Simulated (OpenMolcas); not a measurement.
## Run report: Cu³⁺, multiconfigurational calculation

Cu³⁺, among 6 point charges of −2 e at 1.93 Å, trigonal prism (D3h), axial distortion 0.97, whose field is part of the energies. Computed at this level: state-averaged CASSCF, active space 8 electrons in the shell 3d, basis ANO-RCC-VDZP, DKH2 scalar Hamiltonian, spin-orbit coupling by RASSI with atomic mean-field integrals (OpenMolcas).

### Input
```
&GATEWAY
Coord
1

Cu 0.0 0.0 0.0
Basis=ANO-RCC-VDZP
Group=NoSym
NoMove
AngMom=0.0 0.0 0.0
AMFI
XField
6 Angstrom 0
1.425832 0.000000 1.300732 -2.000000
-0.712916 1.234807 1.300732 -2.000000
-0.712916 -1.234807 1.300732 -2.000000
1.425832 0.000000 -1.300732 -2.000000
-0.712916 1.234807 -1.300732 -2.000000
-0.712916 -1.234807 -1.300732 -2.000000
&SEWARD
&RASSCF
FileOrb=start.orb
Symmetry=1
Spin=3
nActEl=8 0 0
Inactive=9
Ras2=5
CIRoot=10 10 1
SDav=10
CIMx=300
Iter=120 100
PrWF=0.3
OrbListing=Nothing
MaxOrb=0
>>> COPY $Project.JobIph JOB001
&RASSCF
FileOrb=start.orb
Symmetry=1
Spin=1
nActEl=8 0 0
Inactive=9
Ras2=5
CIRoot=15 15 1
SDav=15
CIMx=300
Iter=120 100
PrWF=0.3
OrbListing=Nothing
MaxOrb=0
>>> COPY $Project.JobIph JOB002
&RASSI
NrOfJobIphs=2 10 15
1 2 3 4 5 6 7 8 9 10
1 2 3 4 5 6 7 8 9 10 11 12 13 14 15
IphNames
JOB001
JOB002
EJob
SpinOrbit
DIPRint=1.0
SOCoupling=1000.0
Subsets=2
Property=9
'ANGMOM' 1 'ANGMOM' 2 'ANGMOM' 3 'MLTPL  1' 1 'MLTPL  1' 2 'MLTPL  1' 3
'AMFI' 1 'AMFI' 2 'AMFI' 3
SOProperty=3
'ANGMOM' 1 'ANGMOM' 2 'ANGMOM' 3
```

The file start.orb holds starting orbitals from an earlier step. A driver script formed the levels outside the program, from RASSI's spin-orbit matrix and the active-space energies, averaged over the components of each term or state.

Command:
```bash
OMP_NUM_THREADS=1 MOLCAS_MEM=1689 MOLCAS_PROJECT=a pymolcas a.inp > a.log  # once for each step of the input, in one work folder
```

### Log (extracts)
```
--- SEWARD ---
Basis set label: CU.ANO-RCC...5S4P2D1F.

      Electronic valence basis set:
      ------------------
      Associated Effective Charge  29.000000 au
      Associated Actual Charge     29.000000 au
      Nuclear Model: Point charge

      Shell  nPrim  nBasis  Cartesian Spherical Contaminant
         s      21       5        X
         p      15       4        X
         d      10       2                 X
         f       6       1                 X
                  Relativistic Douglas-Kroll-Hess integrals:
                    - DKH order of Hamiltonian: 2
                    - DKH order of Properties : 0
                  Atomic mean-field integrals
--- RASSCF ---
Wave function specifications:
      -----------------------------

      Number of closed shell electrons          18
      Number of electrons in active shells       8
      Max number of holes in RAS1 space          0
      Max nr of electrons in RAS3 space          0
      Number of inactive orbitals                9
      Number of active orbitals                  5
      Number of secondary orbitals              20
      Spin quantum number                      1.0
      State symmetry                             1
Orbital specifications:
      -----------------------

      Symmetry species                           1
                                                 a
      Frozen orbitals                            0
      Inactive orbitals                          9
      Active orbitals                            5
      RAS1 orbitals                              0
      RAS2 orbitals                              5
      RAS3 orbitals                              0
      Secondary orbitals                        20
      Deleted orbitals                           0
      Number of basis functions                 34
      Number of CSFs                            10
      Number of root(s) required                10
      Iter CI   SX   CI       RASSCF       Energy    max ROT     max BLB   max BLB  Level Ln srch  Step   QN
          iter iter root      energy       change     param      element    value   shift minimum  type update
 Nr of preliminary CI iterations:   1
      Total energies have been shifted. Add                -1000.00 au
        1   1    7    0  -660.34635574    0.00E+00   1.51E-01*  11  24 1  7.71E-01*  0.00   0.00    SX    NO
        2   1    8    0  -660.65049149   -3.04E-01* -7.66E-02    7  20 1  4.85E-01*  0.24   0.00    SX    NO
        3   1    8    0  -660.71605020   -6.56E-02*  5.57E-02    9  22 1 -2.51E-01*  0.00   0.00    SX    NO
        4   1    8    0  -660.73337565   -1.73E-02* -4.37E-02    7  20 1  2.00E-01*  0.13   0.00    SX    NO
        5   1    8    0  -660.74485421   -1.15E-02* -1.73E-02    9  22 1 -1.52E-01*  0.00   0.57    LS   YES
        6   1    7    0  -660.76049420   -1.56E-02* -1.68E-03    9  22 1 -1.24E-02*  0.01   1.09    QN   YES
        7   1    6    0  -660.76060094   -1.07E-04* -3.67E-04   12  15 1  6.13E-04*  0.02   1.00    QN   YES
        8   1    5    0  -660.76060163   -6.92E-07* -1.29E-04   12  15 1  1.57E-04*  0.02   1.35    QN   YES
        9   1    4    0  -660.76060168   -5.10E-08*  1.62E-06   12  25 1 -5.75E-06   0.02   1.00    QN   YES
       10   1    3    0  -660.76060168   -3.27E-11   4.73E-07   12  25 1 -1.32E-06   0.02   1.30    QN   YES
      Convergence after 10 iterations
       11   1    3    0  -660.76060168   -3.64E-12   4.73E-07   14  20 1  7.39E-08   0.02   1.30    QN   YES
      Natural orbitals and occupation numbers for root  1
      sym 1:   1.908332   1.091668   2.000000   1.091668   1.908332
      Natural orbitals and occupation numbers for root  2
      sym 1:   1.754621   1.245379   1.754621   1.245379   2.000000
      Natural orbitals and occupation numbers for root  3
      sym 1:   1.754621   1.245379   1.245379   1.754621   2.000000
::    RASSCF root number  1 Total energy:  -1660.80689072
::    RASSCF root number  2 Total energy:  -1660.79730077
::    RASSCF root number  3 Total energy:  -1660.79730077
::    RASSCF root number  4 Total energy:  -1660.78726173
::    RASSCF root number  5 Total energy:  -1660.78725744
::    RASSCF root number  6 Total energy:  -1660.78202701
::    RASSCF root number  7 Total energy:  -1660.78202701
::    RASSCF root number  8 Total energy:  -1660.69893172
::    RASSCF root number  9 Total energy:  -1660.69893171
::    RASSCF root number 10 Total energy:  -1660.66808792
--- RASSCF ---
Wave function specifications:
      -----------------------------

      Number of closed shell electrons          18
      Number of electrons in active shells       8
      Max number of holes in RAS1 space          0
      Max nr of electrons in RAS3 space          0
      Number of inactive orbitals                9
      Number of active orbitals                  5
      Number of secondary orbitals              20
      Spin quantum number                      0.0
      State symmetry                             1
Orbital specifications:
      -----------------------

      Symmetry species                           1
                                                 a
      Frozen orbitals                            0
      Inactive orbitals                          9
      Active orbitals                            5
      RAS1 orbitals                              0
      RAS2 orbitals                              5
      RAS3 orbitals                              0
      Secondary orbitals                        20
      Deleted orbitals                           0
      Number of basis functions                 34
      Number of CSFs                            15
      Number of root(s) required                15
      Iter CI   SX   CI       RASSCF       Energy    max ROT     max BLB   max BLB  Level Ln srch  Step   QN
          iter iter root      energy       change     param      element    value   shift minimum  type update
 Nr of preliminary CI iterations:   1
      Total energies have been shifted. Add                -1000.00 au
        1   1    7    0  -660.66405882    0.00E+00   3.29E-03   13  26 1 -1.30E-02*  0.01   0.00    SX    NO
        2   1    7    0  -660.66413791   -7.91E-05* -2.16E-03    9  22 1 -1.11E-02*  0.00   0.00    SX    NO
        3   1    7    0  -660.66415649   -1.86E-05* -1.93E-03    9  22 1  7.85E-03*  0.01   0.00    SX    NO
        4   1    7    0  -660.66416957   -1.31E-05* -1.63E-03    9  22 1 -6.93E-03*  0.00   0.00    SX    NO
        5   1    7    0  -660.66417875   -9.18E-06* -7.49E-04    9  22 1  5.87E-03*  0.01   0.54    LS   YES
        6   1    4    0  -660.66420351   -2.48E-05*  4.42E-06   13  26 1 -2.42E-05   0.01   1.00    QN   YES
        7   1    3    0  -660.66420351   -7.13E-10  -1.40E-06    9  22 1 -4.31E-06   0.01   1.11    QN   YES
      Convergence after  7 iterations
        8   1    3    0  -660.66420351   -1.89E-11  -1.40E-06   12  15 1  3.63E-07   0.01   1.11    QN   YES
      Natural orbitals and occupation numbers for root  1
      sym 1:   2.000000   1.713095   1.286777   1.286778   1.713350
      Natural orbitals and occupation numbers for root  2
      sym 1:   1.713222   2.000000   1.286777   1.286777   1.713223
      Natural orbitals and occupation numbers for root  3
      sym 1:   1.659411   1.340589   1.659411   1.340589   2.000000
::    RASSCF root number  1 Total energy:  -1660.71820431
::    RASSCF root number  2 Total energy:  -1660.71820431
::    RASSCF root number  3 Total energy:  -1660.70865138
::    RASSCF root number  4 Total energy:  -1660.70865137
::    RASSCF root number  5 Total energy:  -1660.69959262
::    RASSCF root number  6 Total energy:  -1660.67770602
::    RASSCF root number  7 Total energy:  -1660.67473157
::    RASSCF root number  8 Total energy:  -1660.67473157
::    RASSCF root number  9 Total energy:  -1660.66625028
::    RASSCF root number 10 Total energy:  -1660.66625028
::    RASSCF root number 11 Total energy:  -1660.65791050
::    RASSCF root number 12 Total energy:  -1660.65788160
::    RASSCF root number 13 Total energy:  -1660.63242398
::    RASSCF root number 14 Total energy:  -1660.63242398
::    RASSCF root number 15 Total energy:  -1660.46943894
--- RASSI ---
SPIN-FREE ENERGIES:
  (Shifted by EMIN (a.u.) =      -1660.8068907244)

 SF State       Relative EMIN(au)   Rel lowest level(eV)    D:o, cm**(-1)      L_eff

     1             0.0000000000        0.0000000000              0.0000         3.0
     2             0.0095899554        0.2609559811           2104.7519         3.0
     3             0.0095899585        0.2609560638           2104.7526         3.0
     4             0.0196289977        0.5341322380           4308.0670         3.0
     5             0.0196332819        0.5342488179           4309.0073         3.0
     6             0.0248637151        0.6765761551           5456.9547         3.0
     7             0.0248637156        0.6765761680           5456.9548         3.0
    11             0.0886864173        2.4132803564          19464.4187         2.2
    12             0.0886864173        2.4132803564          19464.4187         2.2
    13             0.0982393464        2.6732288000          21561.0443         2.1
    14             0.0982393498        2.6732288922          21561.0451         2.1
    15             0.1072981018        2.9197300923          23549.2113         2.0
     8             0.1079590077        2.9377142566          23694.2634         1.0
     9             0.1079590142        2.9377144345          23694.2648         1.0
    16             0.1291847050        3.5152949053          28352.7655         4.0
    17             0.1321591525        3.5962337455          29005.5813         3.9
    18             0.1321591593        3.5962339295          29005.5828         3.9
    10             0.1388028000        3.7770166034          30463.6934         1.1
    19             0.1406404426        3.8270214062          30867.0093         3.9
    20             0.1406404426        3.8270214062          30867.0093         3.9
    21             0.1489802263        4.0539584809          32697.3802         4.0
    22             0.1490091209        4.0547447438          32703.7219         4.0
    23             0.1744667412        4.7474818825          38291.0237         4.0
    24             0.1744667412        4.7474818825          38291.0237         4.0
    25             0.3374517866        9.1825309049          74062.1065         0.1
     Dipole printing threshold changed to   1.00000000E+00

++ Dipole transition strengths (spin-free states):
   -----------------------------------------------
     for osc. strength at least  1.00000000E+00

  ( Max oscillator strength is only    1.8608483783060160E-006 )
--
Eigenvalues of complex Hamiltonian:
   -----------------------------------
  (Shifted by EMIN (a.u.) =      -1660.8068907244)

 SO State       Relative EMIN(au)   Rel lowest level(eV)    D:o, cm**(-1)     J-value

     1            -0.0037322747        0.0000000000              0.0000         3.9
     2            -0.0025751440        0.0314871292            253.9608         3.6
     3            -0.0025751433        0.0314871494            253.9610         3.6
     4             0.0060261723        0.2655408704           2141.7316         3.3
     5             0.0060261724        0.2655408723           2141.7316         3.3
     6             0.0106919205        0.3925023463           3165.7449         2.8
     7             0.0106919225        0.3925024021           3165.7454         2.8
     8             0.0117085815        0.4201671031           3388.8762         3.0
     9             0.0130840808        0.4575963442           3690.7634         1.6
    10             0.0130840808        0.4575963442           3690.7634         1.6
    11             0.0148254152        0.5049804665           4072.9421         2.2
    12             0.0162127594        0.5427320276           4377.4290         2.7
    13             0.0162151300        0.5427965334           4377.9493         2.7
    14             0.0224030132        0.7111774131           5736.0327         2.5
    15             0.0224030133        0.7111774159           5736.0327         2.5
    16             0.0239072880        0.7521108163           6066.1828         1.5
    17             0.0239091705        0.7521620405           6066.5960         1.5
    18             0.0290681979        0.8925463276           7198.8716         1.3
    19             0.0290681981        0.8925463355           7198.8717         1.3
    20             0.0298284563        0.9132340127           7365.7291         2.2
    21             0.0298284565        0.9132340180           7365.7291         2.2
    22             0.0876531837        2.4867250047          20056.7898         1.3
    23             0.0876531837        2.4867250051          20056.7898         1.3
    24             0.0964112873        2.7250451461          21978.9714         1.9
    25             0.0964112911        2.7250452498          21978.9722         1.9
    26             0.1039272097        2.9295638134          23628.5257         1.8
    27             0.1074968702        3.0266992236          24411.9756         1.1
    28             0.1074968702        3.0266992235          24411.9756         1.1
    29             0.1098514491        3.0907705799          24928.7459         1.5
    30             0.1098514551        3.0907707416          24928.7472         1.5
    31             0.1100747906        3.0968480124          24977.7637         1.0
    32             0.1126009417        3.1655880855          25532.1898         1.4
    33             0.1293326922        3.6208822108          29204.3846         4.0
    34             0.1322012805        3.6989404754          29833.9669         3.8
    35             0.1322012871        3.6989406535          29833.9684         3.8
    36             0.1394391323        3.8958924553          31422.4918         1.4
    37             0.1394391322        3.8958924527          31422.4918         1.4
    38             0.1395982442        3.9002221117          31457.4128         1.5
    39             0.1409209675        3.9362152446          31747.7170         3.4
    40             0.1409209675        3.9362152444          31747.7170         3.4
    41             0.1491185188        4.1592819810          33546.8716         2.9
Weights of the five most important spin-orbit-free states for each spin-orbit state.

 SO State  Total energy (au)           Spin-free states, spin, and weights
 -------------------------------------------------------------------------------------------------------
    1        -0.003732       1 1.0  0.8094    2 1.0  0.0947    3 1.0  0.0947   16 0.0  0.0010   15 0.0  0.0000
    2        -0.002575       1 1.0  0.8187    2 1.0  0.1755    7 1.0  0.0023    6 1.0  0.0023   17 0.0  0.0006
    3        -0.002575       1 1.0  0.8187    3 1.0  0.1755    6 1.0  0.0023    7 1.0  0.0023   18 0.0  0.0006
    4         0.006026       2 1.0  0.4643    3 1.0  0.4643    6 1.0  0.0667    4 1.0  0.0016    5 1.0  0.0016
    5         0.006026       2 1.0  0.4643    3 1.0  0.4643    7 1.0  0.0667    4 1.0  0.0016    5 1.0  0.0016
    6         0.010692       2 1.0  0.7707    1 1.0  0.1787    6 1.0  0.0245    7 1.0  0.0245   14 0.0  0.0012
    7         0.010692       3 1.0  0.7707    1 1.0  0.1787    7 1.0  0.0245    6 1.0  0.0245   13 0.0  0.0012
    8         0.011709       3 1.0  0.5000    2 1.0  0.5000    9 1.0  0.0000    8 1.0  0.0000    4 1.0  0.0000
    9         0.013084       4 1.0  0.4998    5 1.0  0.4995   24 0.0  0.0004   23 0.0  0.0004    3 1.0  0.0000
   10         0.013084       4 1.0  0.4998    5 1.0  0.4995   23 0.0  0.0004   24 0.0  0.0004    3 1.0  0.0000
   11         0.014825       3 1.0  0.4031    2 1.0  0.4031    1 1.0  0.1886   15 0.0  0.0051   16 0.0  0.0000
   12         0.016213       4 1.0  0.5596    6 1.0  0.2197    7 1.0  0.2197   22 0.0  0.0009    5 1.0  0.0000
```

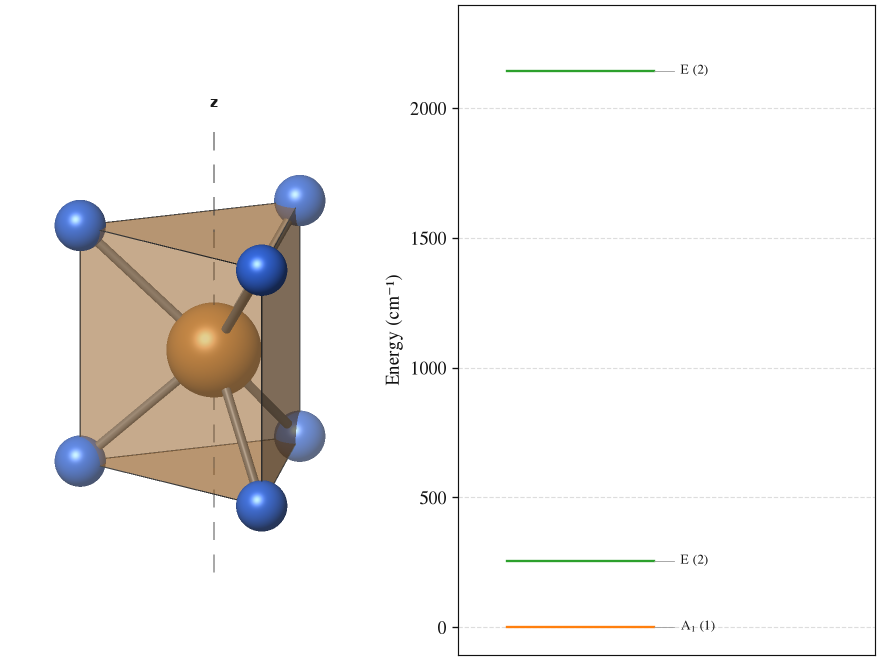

Figure 1. Cu³⁺ (3d⁸) among 6 point charges of −2 e at 1.93 Å, arranged as: trigonal prism (D3h), axial distortion 0.97, with its levels. Labels give the representation in O, Td, D4 or D3 as the site allows (double group for half-integer spin) where it could be assigned and, in brackets, the degeneracy; spin-free states, where drawn, share the zero of the spin-orbit levels. The ground level is A₁, non-degenerate, 100 % from states of spin multiplicity 3. The next level lies at 254 cm⁻¹ (E).

### Key numbers

- outcome: converged
- energy of the lowest spin-free term: −1660.80689 hartree
- energy of the lowest spin-orbit level: −1660.81062 hartree
- largest spread among components of a term: 0.0 cm⁻¹
- hardware: 1 thread of Arm Neoverse V2, 24 GiB of memory available, shared host
- wall time: 4.5 s

### Notes

Without dynamic correlation the splittings between terms come out too large, often by 20 to 50 %. To bear in mind: point charges lack covalency, field too small at true ligand charges.
